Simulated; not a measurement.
## Run report: HSO₂, geometry relaxation

HSO₂, multiplicity 2, computed with UKS PBE0-D4/def2-TZVP.

Figures and captions count atoms from 1; the log counts them from 0 in places.

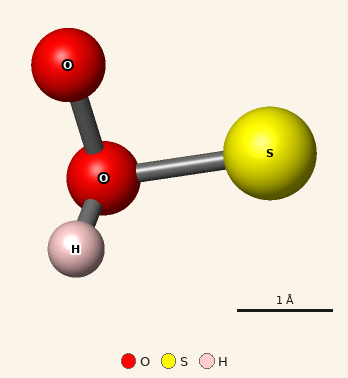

Figure 1. The input geometry (ball-and-stick view, seen at a tilt).

## Key numbers

- outcome: converged
- total energy: −14933.4091 eV
- mean-field energy: −14933.3660 eV
- dispersion energy: −0.0431 eV
- ⟨S²⟩: 0.759
- SCF solution under orbital rotations: stable
- largest force (length of the vector) at the end: 0.005 eV/Å
- dipole moment: 2.78 D
- hardware: 2 threads of Intel Xeon, 11 GiB of memory available, shared host
- wall time: 12 s (CPU time 22 s)
- peak memory: 0.21 GiB

## The input
```yaml
crystal:
  periodic: [false, false, false]
  atoms:
    - {symbol: O, position_ang: [0.975367, -1.305055, 1.310834]}
    - {symbol: S, position_ang: [-0.641190, 0.323079, 0.814159]}
    - {symbol: O, position_ang: [0.455047, -0.874599, 0.006899]}
    - {symbol: H, position_ang: [1.196993, -0.337325, -0.366257]}
basis:
  gaussian: {orbitals: def2-TZVP}
magnetization: {spin_polarized: true, initial_magnetization: 1}
hamiltonian: {xc: pbe0, dispersion: d4}
relax: {f_tol: 0.005, max_steps: 200}
```

Launched with:
```bash
dft run in.yaml --threads 2 --pin off --events-out ev --progress --plain --max-ram 4352MiB
```

## What the program printed
```
Functional definition: PBE0
  name "PBE0"
  cite "Adamo & Barone, J. Chem. Phys. 110, 6158 (1999) doi:10.1063/1.478522"
  cite "Perdew, Burke & Ernzerhof, Phys. Rev. Lett. 77, 3865 (1996) doi:10.1103/PhysRevLett.77.3865"
  parent pbe
  parameter a = 0.25
  parameter kappa = 0.804
  parameter beta = 0.06672455060314922
  exchange = (1 - a)*pbe_x(kappa = kappa, mu = beta*pi^2/3) + a*exact_x
  correlation = pbe_c(beta = beta)
617 factors; their error is unknown
mean field evaluation 1: about -14930.2437 eV, gradient 2.7e1 eV
mean field evaluation 2: about -14858.2825 eV, gradient 9.9e1 eV
mean field evaluation 4: about -14932.5176 eV, gradient 1.1e1 eV
mean field evaluation 8: about -14933.2404 eV, gradient 7.4e-1 eV
mean field evaluation 16: about -14933.2737 eV, gradient 1.4e-3 eV
mean field evaluation 32: about -14933.0512 eV, gradient 1.8e0 eV
mean field -14933.27367794 eV, -548.7876855278 hartree, gradient 6.3e-5 eV, S^2 0.759936; 4 other end points of the search recorded, 0 dependent functions left out
the calculation of the forces begins
reference -14933.27369566 eV, -548.7876861790 hartree; 17, 16 occupied and 88, 89 virtual orbitals, 617 factors
relax step   1: F+E_penalty+E_count = -14933.31669609 eV  Δ(F+E_penalty+E_count) = +0.000e0 eV  max|allowed force component| = 9.530e-1 eV/Å  Δτ_max = 0.0000 Å  (76 SCF iters, accepted)
these checks for a lower state are left out or cut short: starts, cluster_reference, orbital_swaps, neighbouring_geometries, increment
617 factors; their error is unknown
mean field -14933.33160021 eV, -548.7898141318 hartree, gradient 2.1e-5 eV, S^2 0.758796; 0 other end points of the search recorded, 0 dependent functions left out
the calculation of the forces begins
reference -14933.33161789 eV, -548.7898147819 hartree; 17, 16 occupied and 88, 89 virtual orbitals, 617 factors
relax step   2: F+E_penalty+E_count = -14933.37470546 eV  Δ(F+E_penalty+E_count) = -5.801e-2 eV  max|allowed force component| = 6.394e-1 eV/Å  Δτ_max = 0.0365 Å  (48 SCF iters, accepted)
these checks for a lower state are left out or cut short: starts, cluster_reference, orbital_swaps, neighbouring_geometries, increment
617 factors; their error is unknown
mean field -14933.36321470 eV, -548.7909759432 hartree, gradient 6.4e-5 eV, S^2 0.758890; 0 other end points of the search recorded, 0 dependent functions left out
the calculation of the forces begins
reference -14933.36323239 eV, -548.7909765933 hartree; 17, 16 occupied and 88, 89 virtual orbitals, 617 factors
relax step   3: F+E_penalty+E_count = -14933.40633816 eV  Δ(F+E_penalty+E_count) = -3.163e-2 eV  max|allowed force component| = 2.386e-1 eV/Å  Δτ_max = 0.0579 Å  (44 SCF iters, accepted)
these checks for a lower state are left out or cut short: starts, cluster_reference, orbital_swaps, neighbouring_geometries, increment
617 factors; their error is unknown
mean field -14933.36546345 eV, -548.7910585832 hartree, gradient 1.8e-5 eV, S^2 0.759052; 0 other end points of the search recorded, 0 dependent functions left out
the calculation of the forces begins
reference -14933.36548118 eV, -548.7910592346 hartree; 17, 16 occupied and 88, 89 virtual orbitals, 617 factors
relax step   4: F+E_penalty+E_count = -14933.40858353 eV  Δ(F+E_penalty+E_count) = -2.245e-3 eV  max|allowed force component| = 9.505e-2 eV/Å  Δτ_max = 0.0115 Å  (46 SCF iters, accepted)
these checks for a lower state are left out or cut short: starts, cluster_reference, orbital_swaps, neighbouring_geometries, increment
617 factors; their error is unknown
mean field evaluation 64: about -14933.3660 eV, gradient 2.4e-5 eV
mean field -14933.36595489 eV, -548.7910766431 hartree, gradient 2.4e-5 eV, S^2 0.759196; 0 other end points of the search recorded, 0 dependent functions left out
the calculation of the forces begins
reference -14933.36597263 eV, -548.7910772952 hartree; 17, 16 occupied and 88, 89 virtual orbitals, 617 factors
relax step   5: F+E_penalty+E_count = -14933.40907551 eV  Δ(F+E_penalty+E_count) = -4.920e-4 eV  max|allowed force component| = 2.535e-2 eV/Å  Δτ_max = 0.0053 Å  (44 SCF iters, accepted)
these checks for a lower state are left out or cut short: starts, cluster_reference, orbital_swaps, neighbouring_geometries, increment
617 factors; their error is unknown
mean field -14933.36596986 eV, -548.7910771934 hartree, gradient 2.3e-5 eV, S^2 0.759238; 0 other end points of the search recorded, 0 dependent functions left out
the calculation of the forces begins
reference -14933.36598761 eV, -548.7910778455 hartree; 17, 16 occupied and 88, 89 virtual orbitals, 617 factors
relax step   6: F+E_penalty+E_count = -14933.40909096 eV  Δ(F+E_penalty+E_count) = -1.545e-5 eV  max|allowed force component| = 3.411e-3 eV/Å  Δτ_max = 0.0012 Å  (45 SCF iters, accepted)
617 factors; their error is unknown
mean field evaluation 96: about -14933.3660 eV, gradient 7.1e-4 eV
```

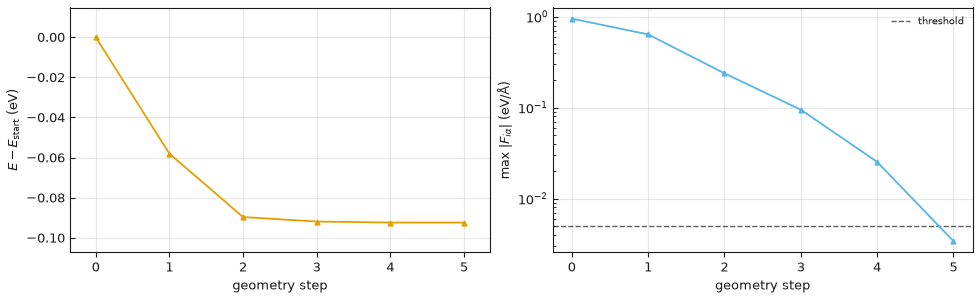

Figure 2. Progress of the relaxation, step by step (the first geometry is step 0 here and step 1 in the log).

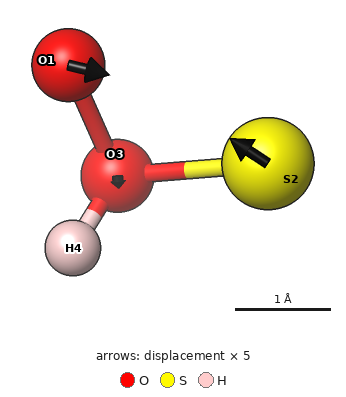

Figure 3. The starting structure with the displacements as black arrows, magnified 5 times (ball-and-stick view, seen at a tilt). The two geometries are laid on each other by the best rigid fit. The energy falls by 0.092 eV in 5 geometry steps. Largest force component: 0.95 eV/Å at the start, 0.0034 eV/Å at the end. The largest move after the best rigid fit is that of S2, 0.099 Å. Largest moves by element: S 0.099 Å, O 0.093 Å, H 0.015 Å. Among the contacts that change: S2–O3 1.813 → 1.747 Å, O3–H4 0.989 → 0.974 Å, O1–O3 1.468 → 1.458 Å. Among the angles that change: O1–O3–S2 90.7° → 84.2°, S2–O3–H4 105.2° → 107.5°. (Atoms are counted from 1 in the order of the input.)

```
mean field -14933.36596986 eV, -548.7910771934 hartree, gradient 2.3e-5 eV, S^2 0.759238; 1 other end points of the search recorded, 0 dependent functions left out
the calculation of the forces begins
reference -14933.36598761 eV, -548.7910778455 hartree; 17, 16 occupied and 88, 89 virtual orbitals, 617 factors
Total energy: -14933.40910870 eV, -548.7926625164 hartree
Atom 0 at     0.908282    -1.241132     1.315248 Å, force     0.001327    -0.000078     0.000167 eV/Å
Atom 1 at    -0.579961     0.251979     0.845185 Å, force     0.000529    -0.001824    -0.001224 eV/Å
Atom 2 at     0.456427    -0.859194    -0.017189 Å, force    -0.003118     0.003411     0.000490 eV/Å
Atom 3 at     1.201469    -0.345553    -0.377609 Å, force     0.001263    -0.001509     0.000567 eV/Å
Dipole moment:     0.207848     0.251354    -0.477444 e Å
```

## Trajectory as extended XYZ (Å, eV, eV/Å), 6 frames, from step=1 to step=6
```
4
Properties=species:S:1:pos:R:3:forces:R:3 step=1 energy=-14933.31670
O     0.9754   -1.3051    1.3108   -0.5289   0.5105  -0.6254
S    -0.6412    0.3231    0.8142    0.9040  -0.9530  -0.3201
O     0.4550   -0.8746    0.0069    0.1547   0.8259   0.6595
H     1.1970   -0.3373   -0.3663   -0.5297  -0.3835   0.2860
4
Properties=species:S:1:pos:R:3:forces:R:3 step=2 energy=-14933.37471
O     0.9526   -1.2804    1.3063   -0.2916   0.2603  -0.2230
S    -0.6150    0.2987    0.8212    0.5718  -0.6394  -0.2093
O     0.4567   -0.8733   -0.0002   -0.1321   0.5215   0.3934
H     1.1919   -0.3388   -0.3616   -0.1481  -0.1424   0.0389
4
Properties=species:S:1:pos:R:3:forces:R:3 step=3 energy=-14933.40634
O     0.9165   -1.2481    1.3094    0.0476  -0.0555   0.1975
S    -0.5761    0.2573    0.8323   -0.1262   0.0719   0.1015
O     0.4544   -0.8638   -0.0080    0.0380   0.0361  -0.2386
H     1.1915   -0.3392   -0.3681    0.0405  -0.0525  -0.0604
4
Properties=species:S:1:pos:R:3:forces:R:3 step=4 energy=-14933.40858
O     0.9111   -1.2455    1.3136    0.0335  -0.0105   0.0784
S    -0.5800    0.2543    0.8402   -0.0342   0.0232   0.0333
O     0.4577   -0.8589   -0.0114   -0.0725  -0.0336  -0.0950
H     1.1975   -0.3438   -0.3767    0.0731   0.0209  -0.0167
4
Properties=species:S:1:pos:R:3:forces:R:3 step=5 energy=-14933.40908
O     0.9087   -1.2414    1.3146    0.0059  -0.0054   0.0198
S    -0.5807    0.2522    0.8450    0.0008   0.0027   0.0006
O     0.4563   -0.8586   -0.0162    0.0030   0.0041  -0.0254
H     1.2019   -0.3461   -0.3778   -0.0097  -0.0014   0.0050
4
Properties=species:S:1:pos:R:3:forces:R:3 step=6 energy=-14933.40909
O     0.9083   -1.2411    1.3152    0.0013  -0.0001   0.0002
S    -0.5800    0.2520    0.8452    0.0005  -0.0018  -0.0012
O     0.4564   -0.8592   -0.0172   -0.0031   0.0034   0.0005
H     1.2015   -0.3456   -0.3776    0.0013  -0.0015   0.0006
```

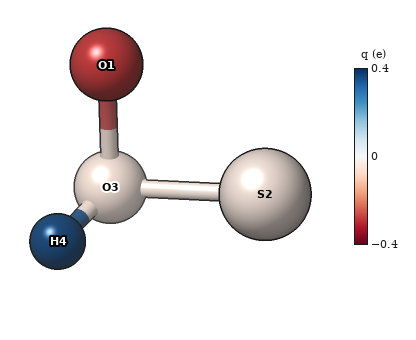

Figure 4. Mulliken charges, as the colour of each atom (ball-and-stick view, seen on its broad side; atoms are numbered from 1 in the order of the input). By element: O −0.28 to −0.05, S −0.04 and H +0.38 e.
